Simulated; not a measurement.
# C2H5NO: a spread of methods and bases

How do the results and run time of C2H5NO respond when the settings are drawn wide?

The runs use an electronic-structure code, Gaussian basis; the settings change from run to run.

## 1. The relaxed structure

The geometry comes from an earlier relaxation with PBE0-D4 in a triple-zeta def2 set; it is a stationary point, not always the lowest conformer.

SMILES `C=C(N)O`, 9 atoms, charge 0, spin multiplicity 1.

Atoms are counted from 1 here; the program's logs count them from 0.

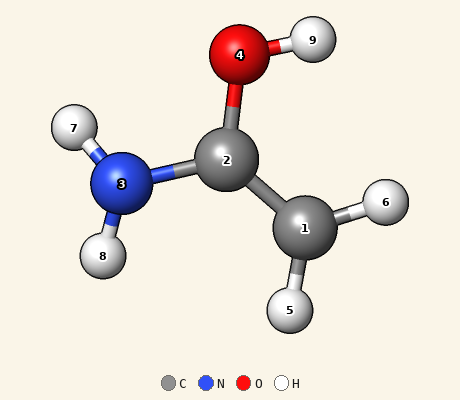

The geometry (carbon grey, nitrogen blue, oxygen red, hydrogen white); atoms are numbered from 1 in the order of the file.

## 2. B2PLYP/def2-TZVP

Options: density fitting with cc-pVTZ-jkfit, high accuracy.

Input file in.yaml:

```yaml
crystal:
  periodic: [false, false, false]
  atoms:
    - {symbol: C, position_ang: [0.245899, 1.129821, -0.311510]}
    - {symbol: C, position_ang: [-0.066001, -0.081609, 0.164134]}
    - {symbol: N, position_ang: [0.556530, -1.266495, -0.155389]}
    - {symbol: O, position_ang: [-1.028879, -0.312096, 1.089520]}
    - {symbol: H, position_ang: [1.008860, 1.250124, -1.066523]}
    - {symbol: H, position_ang: [-0.234094, 2.018400, 0.074664]}
    - {symbol: H, position_ang: [-0.048264, -2.071649, -0.109601]}
    - {symbol: H, position_ang: [1.116152, -1.235189, -0.990394]}
    - {symbol: H, position_ang: [-1.461802, 0.522293, 1.288002]}
basis:
  gaussian: {orbitals: def2-TZVP, fitting: {mean_field: cc-pVTZ-jkfit}}
hamiltonian: {xc: {name: B2PLYP}}
accuracy: high
output: {forces: true}
```

On the command line:

```bash
$ dft run in.yaml --threads 2 --pin off --events-out ev --progress --plain --max-ram 4352MiB
```

What it wrote, cut to the lines that bear on the results:

```text
Functional definition: B2PLYP
  name "B2PLYP"
  cite "Grimme, J. Chem. Phys. 124, 034108 (2006) doi:10.1063/1.2148954"
  cite "Becke, Phys. Rev. A 38, 3098 (1988) doi:10.1103/PhysRevA.38.3098"
  cite "Lee, Yang & Parr, Phys. Rev. B 37, 785 (1988) doi:10.1103/PhysRevB.37.785"
[...]
466 factors; integrals over basis functions are off by at most 6.4e-1 eV
[...]
mean field -5682.99773655 eV, -208.8463147440 hartree, gradient 2.7e-8 eV, S^2 0.000000; 0 other end points of the search recorded, 0 dependent functions left out
4 core orbitals not correlated: weight in the atoms' cores, before any rotation towards them, 1.000 or more for the frozen orbitals, at most 0.000 for the correlated occupied ones
reference -5682.99776068 eV, -208.8463156307 hartree; 12, 12 occupied and 138, 138 virtual orbitals, 466 factors
second order -25.02625228 eV of doubles, -0.00000000 eV of singles
[...]
Total energy: -5689.75484880 eV, -209.0946340389 hartree
Atom 0 at     0.245899     1.129821    -0.311510 Å, force     0.062398     0.225035    -0.085197 eV/Å
Atom 1 at    -0.066001    -0.081609     0.164134 Å, force     0.085953     0.134289    -0.130985 eV/Å
Atom 2 at     0.556530    -1.266495    -0.155389 Å, force     0.123816    -0.222585    -0.034758 eV/Å
Atom 3 at    -1.028879    -0.312096     1.089520 Å, force    -0.184170    -0.147893     0.207863 eV/Å
Atom 4 at     1.008860     1.250124    -1.066523 Å, force    -0.052469    -0.012531     0.052470 eV/Å
Atom 5 at    -0.234094     2.018400     0.074664 Å, force     0.034312    -0.060561    -0.027284 eV/Å
Atom 6 at    -0.048264    -2.071649    -0.109601 Å, force    -0.003983    -0.007032    -0.008630 eV/Å
Atom 7 at     1.116152    -1.235189    -0.990394 Å, force     0.008998    -0.006731    -0.018251 eV/Å
Atom 8 at    -1.461802     0.522293     1.288002 Å, force    -0.074855     0.098008     0.044771 eV/Å
Dipole moment:    -0.126195    -0.056602    -0.178384 e Å
```

Run time: 25 s. Hardware: 2 threads of Arm Neoverse N1, shared host; peak memory 0.27 GiB.

Largest force 0.315 eV/Å, dipole 1.08 D.

## 3. rPW86-PBE/def2-TZVPP

This run has density fitting with def2-universal-jkfit, a grid of angular degree 23, D3(BJ) with three-body dispersion, high accuracy.

in.yaml: that of step 2 with these lines changed.

```diff
@@ -13,4 +13,4 @@
 basis:
-  gaussian: {orbitals: def2-TZVP, fitting: {mean_field: cc-pVTZ-jkfit}}
-hamiltonian: {xc: {name: B2PLYP}}
+  gaussian: {orbitals: def2-TZVPP, fitting: {mean_field: def2-universal-jkfit}, final_grid: {core_spheres: 8, valence_spheres: 7, degree: 23}}
+hamiltonian: {xc: {name: rPW86-PBE}, dispersion: d3bjatm}
 accuracy: high
```

Launched as before.

What it wrote, cut to the lines that bear on the results:

```text
Functional definition: rPW86-PBE
  name "rPW86-PBE"
  cite "Murray, Lee & Langreth, J. Chem. Theory Comput. 5, 2754 (2009) doi:10.1021/ct900365q"
  cite "Perdew, Burke & Ernzerhof, Phys. Rev. Lett. 77, 3865 (1996) doi:10.1103/PhysRevLett.77.3865"
  parent pbe
[...]
394 factors; integrals over basis functions are off by at most 8.9e-1 eV
[...]
mean field -5706.24638077 eV, -209.7006866607 hartree, gradient 2.0e-8 eV, S^2 0.000000; 0 other end points of the search recorded, 0 dependent functions left out
[...]
reference -5706.24639351 eV, -209.7006871286 hartree; 16, 16 occupied and 178, 178 virtual orbitals, 394 factors
Total energy: -5706.38802929 eV, -209.7058921476 hartree
Atom 0 at     0.245899     1.129821    -0.311510 Å, force     0.123384     0.461437    -0.190921 eV/Å
Atom 1 at    -0.066001    -0.081609     0.164134 Å, force     0.233926     0.103135    -0.265082 eV/Å
Atom 2 at     0.556530    -1.266495    -0.155389 Å, force     0.284883    -0.318182     0.045839 eV/Å
Atom 3 at    -1.028879    -0.312096     1.089520 Å, force    -0.512896    -0.490192     0.580990 eV/Å
Atom 4 at     1.008860     1.250124    -1.066523 Å, force     0.069894     0.043472    -0.080049 eV/Å
Atom 5 at    -0.234094     2.018400     0.074664 Å, force    -0.022964     0.105466     0.025580 eV/Å
Atom 6 at    -0.048264    -2.071649    -0.109601 Å, force    -0.116529    -0.230798    -0.013846 eV/Å
Atom 7 at     1.116152    -1.235189    -0.990394 Å, force     0.141475    -0.025598    -0.204773 eV/Å
Atom 8 at    -1.461802     0.522293     1.288002 Å, force    -0.201172     0.351260     0.102261 eV/Å
Dipole moment:    -0.121655    -0.085580    -0.158288 e Å
```

Run time: 2.6 s. Hardware: 2 threads of Arm Neoverse N1, shared host.

Largest force 0.917 eV/Å, dipole 1.04 D.

## 4. B3LYP/aug-cc-pVDZ

Options: atoms shaken by 0.03 Å.

Input file in.yaml:

```yaml
crystal:
  periodic: [false, false, false]
  atoms:
    - {symbol: C, position_ang: [0.289750, 1.123855, -0.322862]}
    - {symbol: C, position_ang: [-0.081851, -0.096936, 0.180473]}
    - {symbol: N, position_ang: [0.492728, -1.287873, -0.174712]}
    - {symbol: O, position_ang: [-1.064402, -0.309382, 1.090278]}
    - {symbol: H, position_ang: [1.078597, 1.281344, -1.060524]}
    - {symbol: H, position_ang: [-0.199496, 2.009252, 0.060512]}
    - {symbol: H, position_ang: [-0.041713, -2.050946, -0.074656]}
    - {symbol: H, position_ang: [1.133276, -1.242217, -0.996564]}
    - {symbol: H, position_ang: [-1.410806, 0.533538, 1.275628]}
basis:
  gaussian: {orbitals: aug-cc-pVDZ}
hamiltonian: {xc: {name: B3LYP}}
output: {forces: true}
```

Launched as before.

What it wrote, cut to the lines that bear on the results:

```text
Functional definition: B3LYP
  name "B3LYP"
  cite "Stephens, Devlin, Chabalowski & Frisch, J. Phys. Chem. 98, 11623 (1994) doi:10.1021/j100096a001"
  cite "Becke, Phys. Rev. A 38, 3098 (1988) doi:10.1103/PhysRevA.38.3098"
  cite "Lee, Yang & Parr, Phys. Rev. B 37, 785 (1988) doi:10.1103/PhysRevB.37.785"
  cite "Vosko, Wilk & Nusair, Can. J. Phys. 58, 1200 (1980) doi:10.1139/p80-159"
[...]
1187 factors; their error is unknown
[...]
mean field -5692.70293608 eV, -209.2029742482 hartree, gradient 3.8e-5 eV, S^2 0.000000; 0 other end points of the search recorded, 0 dependent functions left out
[...]
reference -5692.70324002 eV, -209.2029854180 hartree; 16, 16 occupied and 121, 121 virtual orbitals, 1187 factors
Total energy: -5692.70324002 eV, -209.2029854180 hartree
Atom 0 at     0.289750     1.123855    -0.322862 Å, force    -0.469062    -0.644099     0.641749 eV/Å
Atom 1 at    -0.081851    -0.096936     0.180473 Å, force     0.901866     0.956973    -1.221973 eV/Å
Atom 2 at     0.492728    -1.287873    -0.174712 Å, force     3.525360     3.187436    -1.474202 eV/Å
Atom 3 at    -1.064402    -0.309382     1.090278 Å, force     0.572152    -1.333966    -0.270898 eV/Å
Atom 4 at     1.078597     1.281344    -1.060524 Å, force    -0.128752    -0.323413     0.111392 eV/Å
Atom 5 at    -0.199496     2.009252     0.060512 Å, force    -0.074119     0.275569     0.093226 eV/Å
Atom 6 at    -0.041713    -2.050946    -0.074656 Å, force    -2.309576    -3.587103     0.318691 eV/Å
Atom 7 at     1.133276    -1.242217    -0.996564 Å, force    -0.958320    -0.268517     1.114789 eV/Å
Atom 8 at    -1.410806     0.533538     1.275628 Å, force    -1.059549     1.737120     0.687226 eV/Å
Dipole moment:    -0.063944    -0.095966    -0.150047 e Å
```

Wall time 5 s (2 threads of Arm Neoverse N1, shared host); peak memory 0.28 GiB.

Largest force 4.976 eV/Å, dipole 0.91 D.

## 5. B2PLYP/6-31++G**

Options: atoms shaken by 0.03 Å.

Input file in.yaml:

```yaml
crystal:
  periodic: [false, false, false]
  atoms:
    - {symbol: C, position_ang: [0.220731, 1.102191, -0.293428]}
    - {symbol: C, position_ang: [-0.101360, -0.063992, 0.144194]}
    - {symbol: N, position_ang: [0.570081, -1.228587, -0.170175]}
    - {symbol: O, position_ang: [-1.039613, -0.281538, 1.104901]}
    - {symbol: H, position_ang: [0.995286, 1.299382, -1.033229]}
    - {symbol: H, position_ang: [-0.194910, 2.033922, 0.022721]}
    - {symbol: H, position_ang: [-0.018057, -2.125991, -0.098488]}
    - {symbol: H, position_ang: [1.143317, -1.233979, -1.057879]}
    - {symbol: H, position_ang: [-1.450974, 0.530333, 1.289098]}
basis:
  gaussian: {orbitals: "6-31++G**"}
hamiltonian: {xc: {name: B2PLYP}}
output: {forces: true}
```

Launched as before.

What it wrote, cut to the lines that bear on the results:

```text
Functional definition: B2PLYP
  name "B2PLYP"
  cite "Grimme, J. Chem. Phys. 124, 034108 (2006) doi:10.1063/1.2148954"
  cite "Becke, Phys. Rev. A 38, 3098 (1988) doi:10.1103/PhysRevA.38.3098"
  cite "Lee, Yang & Parr, Phys. Rev. B 37, 785 (1988) doi:10.1103/PhysRevB.37.785"
[...]
963 factors; integrals over basis functions are off by at most 9.2e-4 eV
[...]
mean field -5680.70555352 eV, -208.7620785714 hartree, gradient 2.7e-6 eV, S^2 0.000000; 0 other end points of the search recorded, 0 dependent functions left out
4 core orbitals not correlated: weight in the atoms' cores, before any rotation towards them, 1.000 or more for the frozen orbitals, at most 0.000 for the correlated occupied ones
reference -5680.70574349 eV, -208.7620855524 hartree; 12, 12 occupied and 90, 90 virtual orbitals, 963 factors
second order -20.95954127 eV of doubles, -0.00000000 eV of singles
[...]
Total energy: -5686.36481963 eV, -208.9700527648 hartree
Atom 0 at     0.220731     1.102191    -0.293428 Å, force     1.476385     4.015031    -2.078292 eV/Å
Atom 1 at    -0.101360    -0.063992     0.144194 Å, force    -0.200247    -2.657198     0.988921 eV/Å
Atom 2 at     0.570081    -1.228587    -0.170175 Å, force    -0.177362    -2.980836    -1.242076 eV/Å
Atom 3 at    -1.039613    -0.281538     1.104901 Å, force     0.552865    -2.145198    -0.257059 eV/Å
Atom 4 at     0.995286     1.299382    -1.033229 Å, force    -0.100604    -0.613391     0.067354 eV/Å
Atom 5 at    -0.194910     2.033922     0.022721 Å, force    -0.596637     0.205153     0.556782 eV/Å
Atom 6 at    -0.018057    -2.125991    -0.098488 Å, force     1.196188     2.080166    -0.136594 eV/Å
Atom 7 at     1.143317    -1.233979    -1.057879 Å, force    -1.135902     0.278231     1.592898 eV/Å
Atom 8 at    -1.450974     0.530333     1.289098 Å, force    -1.014686     1.818042     0.508066 eV/Å
Dipole moment:    -0.100876    -0.001403    -0.221934 e Å
```

It took 9.5 s on 2 threads of Arm Neoverse N1, shared host.

Largest force 4.756 eV/Å, dipole 1.17 D.

## 6. SVWN5/aug-cc-pVTZ

Input file in.yaml:

```yaml
crystal:
  periodic: [false, false, false]
  atoms:
    - {symbol: C, position_ang: [0.245899, 1.129821, -0.311510]}
    - {symbol: C, position_ang: [-0.066001, -0.081609, 0.164134]}
    - {symbol: N, position_ang: [0.556530, -1.266495, -0.155389]}
    - {symbol: O, position_ang: [-1.028879, -0.312096, 1.089520]}
    - {symbol: H, position_ang: [1.008860, 1.250124, -1.066523]}
    - {symbol: H, position_ang: [-0.234094, 2.018400, 0.074664]}
    - {symbol: H, position_ang: [-0.048264, -2.071649, -0.109601]}
    - {symbol: H, position_ang: [1.116152, -1.235189, -0.990394]}
    - {symbol: H, position_ang: [-1.461802, 0.522293, 1.288002]}
basis:
  gaussian: {orbitals: aug-cc-pVTZ}
hamiltonian: {xc: {name: SVWN5}}
output: {forces: true}
```

The command is unchanged.

What it wrote, cut to the lines that bear on the results:

```text
Functional definition: SVWN5
  name "SVWN5"
  cite "Dirac, Proc. Camb. Phil. Soc. 26, 376 (1930) doi:10.1017/S0305004100016108"
  cite "Slater, Phys. Rev. 81, 385 (1951) doi:10.1103/PhysRev.81.385"
  cite "Vosko, Wilk & Nusair, Can. J. Phys. 58, 1200 (1980) doi:10.1139/p80-159"
[...]
1138 factors; their error is unknown
[...]
mean field -5647.97751154 eV, -207.5593452126 hartree, gradient 5.1e-5 eV, S^2 0.000000; 0 other end points of the search recorded, 0 dependent functions left out
[...]
reference -5647.97756872 eV, -207.5593473137 hartree; 16, 16 occupied and 283, 283 virtual orbitals, 1138 factors
Total energy: -5647.97756872 eV, -207.5593473137 hartree
Atom 0 at     0.245899     1.129821    -0.311510 Å, force    -0.078981    -0.234971     0.095742 eV/Å
Atom 1 at    -0.066001    -0.081609     0.164134 Å, force     0.065396    -0.232016     0.035615 eV/Å
Atom 2 at     0.556530    -1.266495    -0.155389 Å, force    -0.166854     0.563255     0.346795 eV/Å
Atom 3 at    -1.028879    -0.312096     1.089520 Å, force     0.363557    -0.556167    -0.211870 eV/Å
Atom 4 at     1.008860     1.250124    -1.066523 Å, force     0.224746     0.024337    -0.223880 eV/Å
Atom 5 at    -0.234094     2.018400     0.074664 Å, force    -0.146843     0.253541     0.126282 eV/Å
Atom 6 at    -0.048264    -2.071649    -0.109601 Å, force    -0.286590    -0.412566     0.085335 eV/Å
Atom 7 at     1.116152    -1.235189    -0.990394 Å, force     0.316600     0.030774    -0.385675 eV/Å
Atom 8 at    -1.461802     0.522293     1.288002 Å, force    -0.291031     0.563814     0.131657 eV/Å
Dipole moment:    -0.113449    -0.066530    -0.173331 e Å
```

It took 4.9 s on 2 threads of Arm Neoverse N1, shared host; peak memory 0.36 GiB.

Largest force 0.697 eV/Å, dipole 1.05 D.

[end of part 1 of 2]
